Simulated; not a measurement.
C₃H₁₈N₂Si₃: geometry relaxation (part 1 of 2)

C₃H₁₈N₂Si₃, computed with RKS PBE0-D4/def2-SVP.

The input holds or restrains some coordinates. Figures and captions count atoms from 1; the log counts them from 0 in places.

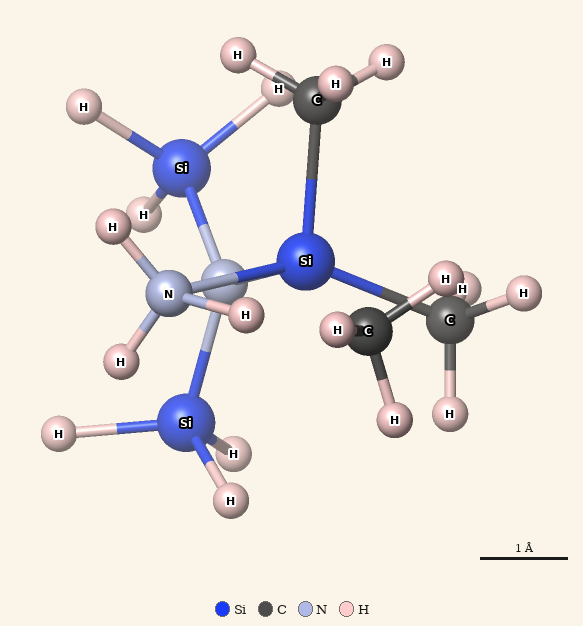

Figure 1. The structure as given in the input (ball-and-stick view, seen at an oblique angle). Bond lengths as drawn: C–H 1.08 to 1.10 Å, C–Si 1.90 to 1.92 Å, H–N 1.01 to 1.20 Å, H–Si 1.46 to 1.47 Å and N–Si 1.73 to 1.94 Å.

### The input
```yaml
crystal:
  periodic: [false, false, false]
  atoms:
    - {symbol: Si, position_ang: [-0.307100, -0.248100, 0.220400]}
    - {symbol: C, position_ang: [-0.257300, -1.784300, 1.972100]}
    - {symbol: C, position_ang: [-0.959700, 1.002200, 1.529800]}
    - {symbol: C, position_ang: [-1.749300, -0.993700, -0.766000]}
    - {symbol: N, position_ang: [0.545700, 0.975200, -0.798200]}
    - {symbol: Si, position_ang: [-0.052100, 1.468100, -2.349900]}
    - {symbol: Si, position_ang: [2.026000, 1.653600, -0.204700]}
    - {symbol: H, position_ang: [0.585600, -1.992100, 0.821800]}
    - {symbol: N, position_ang: [1.033400, -1.578200, -0.214300]}
    - {symbol: H, position_ang: [-1.317900, -1.712300, 2.188800]}
    - {symbol: H, position_ang: [-0.042000, -2.854200, 2.094900]}
    - {symbol: H, position_ang: [0.274800, -1.271400, 2.768200]}
    - {symbol: H, position_ang: [-1.780600, 0.604800, 2.116200]}
    - {symbol: H, position_ang: [-0.175500, 1.297800, 2.218600]}
    - {symbol: H, position_ang: [-1.306400, 1.903300, 1.034400]}
    - {symbol: H, position_ang: [-2.610700, -0.339900, -0.726600]}
    - {symbol: H, position_ang: [-2.052200, -1.955400, -0.370700]}
    - {symbol: H, position_ang: [-1.490500, -1.125600, -1.809700]}
    - {symbol: H, position_ang: [-1.490600, 1.723600, -2.259600]}
    - {symbol: H, position_ang: [0.202200, 0.407700, -3.341400]}
    - {symbol: H, position_ang: [0.658400, 2.679700, -2.759800]}
    - {symbol: H, position_ang: [1.927200, 3.108200, -0.073500]}
    - {symbol: H, position_ang: [2.300400, 1.040500, 1.101100]}
    - {symbol: H, position_ang: [3.132800, 1.307400, -1.113100]}
    - {symbol: H, position_ang: [0.916800, -2.077800, -1.091000]}
    - {symbol: H, position_ang: [1.988400, -1.239300, -0.187800]}
basis:
  gaussian: {orbitals: def2-SVP}
hamiltonian: {xc: pbe0, dispersion: d4}
relax: {f_tol: 0.04, max_steps: 150, escape_saddle: false, constraints: [{distance: [0, 8]}, {distance: [1, 7]}, {distance: [0, 1]}, {distance: [7, 8]}]}
```

Machine: 4 CPU threads, shared host.

Run as:
```bash
dft run in.yaml --threads 4 --pin off --events-out ev --progress --plain --max-ram 66560MiB --backend cuda --devices 0, --max-vram 37GiB
```

### Log
```
Functional definition: PBE0
  name "PBE0"
  cite "Adamo & Barone, J. Chem. Phys. 110, 6158 (1999) doi:10.1063/1.478522"
  cite "Perdew, Burke & Ernzerhof, Phys. Rev. Lett. 77, 3865 (1996) doi:10.1103/PhysRevLett.77.3865"
  parent pbe
  parameter a = 0.25
  parameter kappa = 0.804
  parameter beta = 0.06672455060314922
  exchange = (1 - a)*pbe_x(kappa = kappa, mu = beta*pi^2/3) + a*exact_x
  correlation = pbe_c(beta = beta)
2319 factors; integrals over basis functions are off by at most 6.3e-4 eV
mean field evaluation 1: about -29970.2603 eV, gradient 8.9e1 eV
mean field evaluation 2: about -29958.2854 eV, gradient 1.1e2 eV
mean field evaluation 4: about -29987.6671 eV, gradient 4.8e0 eV
mean field evaluation 8: about -29987.7404 eV, gradient 1.1e-1 eV
mean field evaluation 16: about -29987.7404 eV, gradient 9.8e-6 eV
mean field -29987.74043620 eV, -1102.0291346099 hartree, gradient 9.8e-6 eV, S^2 0.000000; 0 other end points of the search recorded, 0 dependent functions left out
the calculation of the forces begins
reference -29987.74047477 eV, -1102.0291360273 hartree; 46, 46 occupied and 168, 168 virtual orbitals, 2319 factors
relax step   1: F+E_penalty+E_count = -29988.46624401 eV  Δ(F+E_penalty+E_count) = +0.000e0 eV  max|allowed force component| = 7.083e-1 eV/Å  Δτ_max = 0.0000 Å  (28 SCF iters, accepted)
  distance Si 0 - N 8 held at 1.937800 Å   reaction = -3.1905e-1 eV/Å
  distance C 1 - H 7 held at 1.441128 Å   reaction = -4.5675e-1 eV/Å
  distance Si 0 - C 1 held at 2.330417 Å   reaction = +4.5514e-1 eV/Å
  distance H 7 - N 8 held at 1.202223 Å   reaction = +4.5338e-1 eV/Å
these checks for a lower state are left out or cut short: starts, cluster_reference, orbital_swaps, neighbouring_geometries, increment
2319 factors; integrals over basis functions are off by at most 6.9e-4 eV
mean field -29987.93069930 eV, -1102.0361266497 hartree, gradient 1.4e-5 eV, S^2 0.000000; 0 other end points of the search recorded, 0 dependent functions left out
[... from here on the field's lines of each further geometry are left out, up to the last ...]
relax step   2: F+E_penalty+E_count = -29988.65181169 eV  Δ(F+E_penalty+E_count) = -1.856e-1 eV  max|allowed force component| = 4.582e-1 eV/Å  Δτ_max = 0.1514 Å  (28 SCF iters, accepted)
relax step   3: F+E_penalty+E_count = -29988.69666837 eV  Δ(F+E_penalty+E_count) = -4.486e-2 eV  max|allowed force component| = 2.846e-1 eV/Å  Δτ_max = 0.1586 Å  (29 SCF iters, accepted)
relax step   4: F+E_penalty+E_count = -29988.74532296 eV  Δ(F+E_penalty+E_count) = -4.865e-2 eV  max|allowed force component| = 3.009e-1 eV/Å  Δτ_max = 0.2000 Å  (28 SCF iters, accepted)
relax step   5: F+E_penalty+E_count = -29988.77379020 eV  Δ(F+E_penalty+E_count) = -2.847e-2 eV  max|allowed force component| = 6.080e-1 eV/Å  Δτ_max = 0.2000 Å  (28 SCF iters, accepted)
relax step   6: F+E_penalty+E_count = -29988.79384454 eV  Δ(F+E_penalty+E_count) = -2.005e-2 eV  max|allowed force component| = 5.759e-1 eV/Å  Δτ_max = 0.0913 Å  (26 SCF iters, accepted)
relax step   7: F+E_penalty+E_count = -29988.82266090 eV  Δ(F+E_penalty+E_count) = -2.882e-2 eV  max|allowed force component| = 6.207e-1 eV/Å  Δτ_max = 0.1950 Å  (28 SCF iters, accepted)
relax step   8: F+E_penalty+E_count = -29988.83707473 eV  Δ(F+E_penalty+E_count) = -1.441e-2 eV  max|allowed force component| = 4.521e-1 eV/Å  Δτ_max = 0.1009 Å  (29 SCF iters, accepted)
relax step   9: F+E_penalty+E_count = -29988.83647435 eV  Δ(F+E_penalty+E_count) = +6.004e-4 eV  max|allowed force component| = 2.508e-1 eV/Å  Δτ_max = 0.2000 Å  (28 SCF iters, rejected (line search))
relax step  10: F+E_penalty+E_count = -29988.85446375 eV  Δ(F+E_penalty+E_count) = -1.739e-2 eV  max|allowed force component| = 1.181e-1 eV/Å  Δτ_max = 0.0978 Å  (29 SCF iters, accepted)
relax step  11: F+E_penalty+E_count = -29988.85621602 eV  Δ(F+E_penalty+E_count) = -1.752e-3 eV  max|allowed force component| = 1.286e-1 eV/Å  Δτ_max = 0.0867 Å  (29 SCF iters, accepted)
relax step  12: F+E_penalty+E_count = -29988.85997767 eV  Δ(F+E_penalty+E_count) = -3.762e-3 eV  max|allowed force component| = 4.803e-2 eV/Å  Δτ_max = 0.0377 Å  (30 SCF iters, accepted)
the calculation of the forces begins
reference -29988.14219115 eV, -1102.0438988319 hartree; 46, 46 occupied and 168, 168 virtual orbitals, 2319 factors
relax step  13: F+E_penalty+E_count = -29988.86121678 eV  Δ(F+E_penalty+E_count) = -1.239e-3 eV  max|allowed force component| = 3.573e-2 eV/Å  Δτ_max = 0.0160 Å  (24 SCF iters, accepted)
```

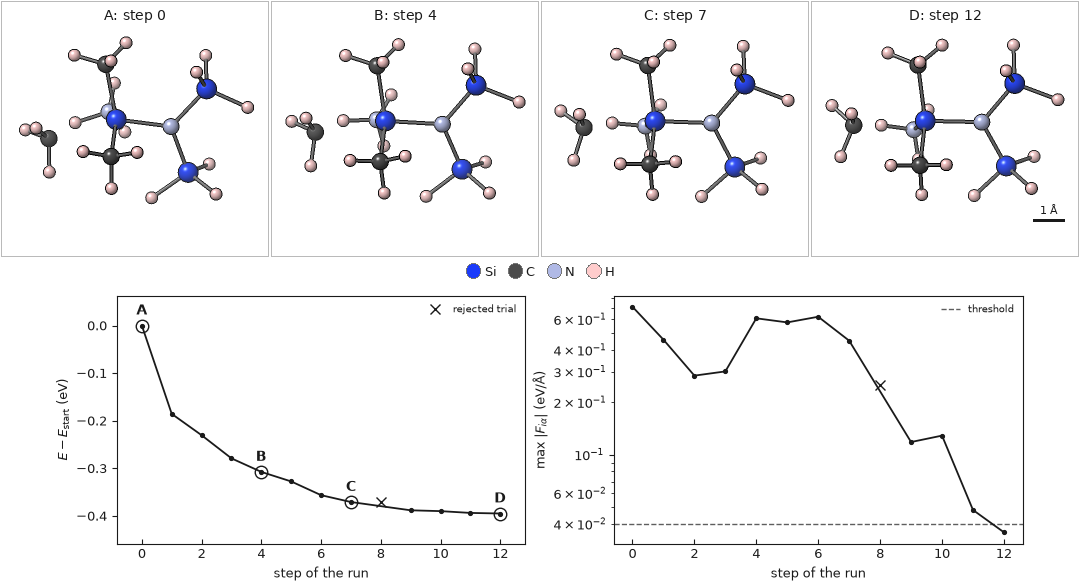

Figure 2. Frames of the restrained relaxation (ball-and-stick view, seen at a tilt) above the curves, on which the letters mark them (the first geometry is step 0 here and step 1 in the log).

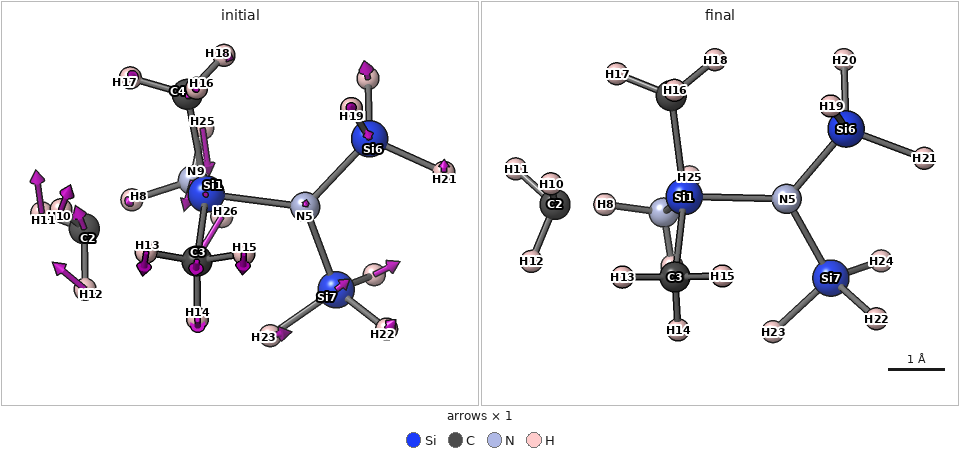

Figure 3. Before (left) and after (right) the restrained relaxation, at one scale (ball-and-stick view, seen at a tilt). The pink arrows give the displacements, at true length. After 12 geometry steps the energy has fallen by 0.395 eV. Largest force component: 0.71 eV/Å at the start, 0.036 eV/Å at the end. The line search rejected the trial step at point 8 (counted from 0) and went back. The largest move after the best rigid fit is that of H26, 1.06 Å. Largest moves by element: H 1.06 Å, N 0.60 Å, C 0.54 Å, Si 0.34 Å. Among the contacts that change: Si1–N5 1.806 → 1.847 Å, Si1–C3 1.924 → 1.884 Å, Si6–H19 1.464 → 1.498 Å, Si6–H20 1.474 → 1.500 Å. Among the angles that change: C3–Si1–N9 146.4° → 119.2°, C3–Si1–C4 110.5° → 124.7°, C4–Si1–N9 98.0° → 110.9°. (Atoms are counted from 1 in the order of the input.)

```
  distance Si 0 - N 8 held at 1.937800 Å   reaction = +7.1694e-1 eV/Å
  distance C 1 - H 7 held at 1.441128 Å   reaction = -1.5467e-1 eV/Å
  distance Si 0 - C 1 held at 2.330417 Å   reaction = -4.9081e-1 eV/Å
  distance H 7 - N 8 held at 1.202223 Å   reaction = -5.4940e-1 eV/Å
2319 factors; integrals over basis functions are off by at most 6.7e-4 eV
mean field -29988.14215204 eV, -1102.0438973947 hartree, gradient 8.8e-6 eV, S^2 0.000000; 1 other end points of the search recorded, 0 dependent functions left out
the calculation of the forces begins
reference -29988.14219115 eV, -1102.0438988319 hartree; 46, 46 occupied and 168, 168 virtual orbitals, 2319 factors
Total energy: -29988.86125589 eV, -1102.0703239737 hartree
Atom 0 at    -0.248039    -0.284368     0.263013 Å, force     0.678868    -0.071439    -0.301668 eV/Å
Atom 1 at    -0.737168    -1.953960     1.813515 Å, force    -0.238404    -0.353279     0.408594 eV/Å
Atom 2 at    -0.541048     0.910400     1.689557 Å, force    -0.002126     0.010250    -0.013800 eV/Å
Atom 3 at    -1.604139    -1.010488    -0.821404 Å, force    -0.012153    -0.001271     0.001378 eV/Å
Atom 4 at     0.495059     0.919213    -0.924770 Å, force     0.002713    -0.002778     0.007179 eV/Å
Atom 5 at    -0.259535     1.411460    -2.412876 Å, force     0.006432    -0.006345    -0.013098 eV/Å
Atom 6 at     1.955327     1.776678    -0.519760 Å, force     0.001949    -0.002567     0.012010 eV/Å
Atom 7 at     0.451521    -1.949583     0.998745 Å, force    -0.271314    -0.237991     0.217381 eV/Å
Atom 8 at     1.299391    -1.449907     0.308251 Å, force    -0.175158     0.677485    -0.296552 eV/Å
Atom 9 at    -1.781242    -1.602911     1.809879 Å, force     0.008150    -0.001115    -0.001152 eV/Å
Atom 10 at    -0.816276    -3.051891     1.674403 Å, force     0.002243     0.011663     0.004029 eV/Å
Atom 11 at    -0.354909    -1.789074     2.837568 Å, force    -0.006880    -0.005249    -0.006522 eV/Å
Atom 12 at    -1.285863     0.562161     2.416058 Å, force    -0.000916     0.000846     0.000354 eV/Å
Atom 13 at     0.403747     1.071495     2.234953 Å, force    -0.001013    -0.004098    -0.001307 eV/Å
Atom 14 at    -0.848354     1.884772     1.279232 Å, force     0.001911    -0.001706     0.003382 eV/Å
Atom 15 at    -2.518610    -0.406903    -0.694800 Å, force     0.004939    -0.010768     0.002786 eV/Å
Atom 16 at    -1.853044    -2.044369    -0.549950 Å, force     0.007908     0.007848    -0.002823 eV/Å
Atom 17 at    -1.341139    -0.987557    -1.890174 Å, force    -0.003569    -0.000161     0.001909 eV/Å
Atom 18 at    -1.692405     1.810842    -2.236695 Å, force     0.002854    -0.003659     0.000246 eV/Å
Atom 19 at    -0.222175     0.360304    -3.482368 Å, force    -0.007562    -0.002767     0.001893 eV/Å
Atom 20 at     0.492452     2.597159    -2.938986 Å, force    -0.003258     0.008751     0.004735 eV/Å
Atom 21 at     1.751101     3.242379    -0.286968 Å, force     0.003251    -0.002387    -0.006919 eV/Å
Atom 22 at     2.520360     1.206301     0.748188 Å, force     0.005851    -0.005888     0.001265 eV/Å
Atom 23 at     3.013536     1.631221    -1.572495 Å, force    -0.011978     0.007710     0.004327 eV/Å
Atom 24 at     1.643339    -1.770836    -0.597074 Å, force    -0.003782    -0.015485    -0.011040 eV/Å
Atom 25 at     2.077914    -1.082737     0.854957 Å, force     0.011044     0.004399    -0.016586 eV/Å
Dipole moment:     0.213312    -0.296159     0.061563 e Å
```

### Trajectory as extended XYZ (Å, eV, eV/Å), 13 frames, from step=1 to step=13
```
26
Properties=species:S:1:pos:R:3:forces:R:3 step=1 energy=-29988.46624
Si   -0.3071   -0.2481    0.2204   -0.6531  -0.4222   0.2860
C    -0.2573   -1.7843    1.9721   -0.2670   0.3484   0.1658
C    -0.9597    1.0022    1.5298    0.2960  -0.6786  -0.3983
C    -1.7493   -0.9937   -0.7660    0.6612   0.4494   0.4171
N     0.5457    0.9752   -0.7982   -0.0238   0.2720  -0.1062
Si   -0.0521    1.4681   -2.3499    0.2386  -0.4881   0.7083
Si    2.0260    1.6536   -0.2047   -0.6627  -0.2018  -0.4640
H     0.5856   -1.9921    0.8218    0.1664   0.2379  -0.8466
N     1.0334   -1.5782   -0.2143    0.1357  -0.2456   0.3734
H    -1.3179   -1.7123    2.1888   -0.5793   0.0897   0.0585
H    -0.0420   -2.8542    2.0949    0.1677  -0.3903  -0.0153
H     0.2748   -1.2714    2.7682    0.2654   0.2241   0.5086
H    -1.7806    0.6048    2.1162   -0.3566  -0.3223   0.3308
H    -0.1755    1.2978    2.2186    0.4393   0.1504   0.4041
H    -1.3064    1.9033    1.0344   -0.1030   0.4081  -0.4415
H    -2.6107   -0.3399   -0.7266   -0.5233   0.4131   0.0353
H    -2.0522   -1.9554   -0.3707   -0.0898  -0.5174   0.2607
H    -1.4905   -1.1256   -1.8097    0.1684  -0.1028  -0.6453
H    -1.4906    1.7236   -2.2596   -0.6113   0.1575  -0.1537
H     0.2022    0.4077   -3.3414   -0.0355  -0.2649  -0.5149
H     0.6584    2.6797   -2.7598    0.2823   0.5501  -0.2506
H     1.9272    3.1082   -0.0735    0.1499   0.6168   0.1192
H     2.3004    1.0405    1.1011    0.1773  -0.2075   0.5513
H     3.1328    1.3074   -1.1131    0.5383  -0.0091  -0.2219
H     0.9168   -2.0778   -1.0910   -0.1492  -0.0635  -0.2633
H     1.9884   -1.2393   -0.1878    0.3682  -0.0034   0.1025
26
Properties=species:S:1:pos:R:3:forces:R:3 step=2 energy=-29988.65181
Si   -0.2859   -0.2670    0.2127   -0.3585   0.0271   0.4570
C    -0.3040   -1.7577    2.0039   -0.3098  -0.3160   0.2757
C    -0.9065    0.9291    1.5668    0.0972  -0.0337  -0.2807
C    -1.7293   -0.9662   -0.7887    0.3161   0.0803   0.1912
N     0.5268    0.9946   -0.8128    0.0578   0.1467  -0.2535
Si   -0.0812    1.4524   -2.3754    0.0632  -0.0749   0.1489
Si    2.0062    1.7028   -0.2387   -0.0931  -0.0796  -0.1093
H     0.5119   -1.9656    0.8343    0.2856  -0.0132  -0.2993
N     1.0603   -1.6064   -0.1734    0.2469   0.0615  -0.1290
H    -1.3794   -1.6440    2.2022   -0.0302  -0.0220  -0.0397
H    -0.1327   -2.8535    2.0606    0.0026  -0.0608   0.1097
H     0.2412   -1.3195    2.8577    0.0146   0.0547  -0.1006
H    -1.7043    0.4905    2.1796   -0.0006  -0.0220   0.0116
H    -0.0998    1.2470    2.2406    0.0833   0.0355   0.0622
H    -1.2889    1.8230    1.0562   -0.0314   0.1394  -0.0358
H    -2.5962   -0.2973   -0.7361   -0.0927   0.0999   0.0276
H    -2.0337   -1.9408   -0.3924   -0.0609  -0.1472   0.0395
H    -1.4694   -1.0937   -1.8473    0.0283  -0.0449  -0.1498
H    -1.5417    1.7345   -2.3402   -0.1468   0.0354  -0.0080
H     0.1426    0.4080   -3.4225   -0.0008  -0.0917  -0.0738
H     0.6295    2.6820   -2.8203    0.0989   0.1453  -0.0504
H     1.9539    3.1811   -0.0828   -0.0265   0.1451   0.0097
H     2.3125    1.0975    1.0905    0.0171  -0.0662   0.1454
H     3.1719    1.3853   -1.1207    0.0805  -0.0003  -0.0782
H     0.9531   -2.0886   -1.0690   -0.0531   0.0660   0.0280
H     2.0427   -1.3277   -0.0846   -0.1878  -0.0643   0.1015
26
Properties=species:S:1:pos:R:3:forces:R:3 step=3 energy=-29988.69667
Si   -0.2752   -0.2655    0.2410   -0.2338  -0.0462  -0.0012
C    -0.3607   -1.8243    1.9712   -0.1957  -0.0962   0.6529
C    -0.8658    0.9617    1.5702    0.0894  -0.1005   0.0380
C    -1.7092   -0.9682   -0.7594    0.0488  -0.0125   0.0042
N     0.5230    0.9945   -0.8157    0.0659   0.1425  -0.2697
Si   -0.0964    1.4447   -2.3765    0.0246   0.0424  -0.0228
Si    2.0007    1.7186   -0.2548    0.0525  -0.0201  -0.0115
H     0.4915   -1.9875    0.8206    0.1645  -0.1363  -0.2406
N     1.0740   -1.5984   -0.1564    0.3592   0.1418  -0.1260
H    -1.4535   -1.7634    2.1288    0.1614   0.0160  -0.0568
H    -0.1216   -2.9114    2.0886   -0.0487   0.2636  -0.0198
H     0.1361   -1.3083    2.8215   -0.1461  -0.1805  -0.1741
H    -1.6598    0.5345    2.2022    0.0653   0.0382  -0.0218
H    -0.0448    1.2858    2.2320   -0.0532  -0.0004  -0.0329
H    -1.2471    1.8536    1.0434    0.0395  -0.0781   0.0350
H    -2.5749   -0.2877   -0.7165    0.0357  -0.0336  -0.0134
H    -2.0239   -1.9411   -0.3516   -0.0085   0.0562  -0.0476
H    -1.4453   -1.1123   -1.8215   -0.0312   0.0108   0.0440
H    -1.5658    1.7390   -2.3500    0.0420  -0.0066   0.0294
H     0.1135    0.3970   -3.4364   -0.0055   0.0034   0.0616
H     0.6226    2.6805   -2.8323   -0.0034  -0.0343   0.0125
H     1.9459    3.2068   -0.0935   -0.0451  -0.0408  -0.0133
H     2.3156    1.1147    1.0859   -0.0081   0.0060  -0.0307
H     3.1800    1.4155   -1.1394   -0.0670   0.0108   0.0098
H     0.9810   -2.0359   -1.0795   -0.0180   0.1336   0.1523
H     2.0600   -1.3432   -0.0217   -0.2846  -0.0791   0.0425
```

Time and hardware: the PBE0-D4/def2-SVP run behind this (26 atoms in its input) took 19 s on one NVIDIA H100 GPU, with 4 threads of AMD EPYC 7R13. The machine and GPU were shared, and the program was a development build.
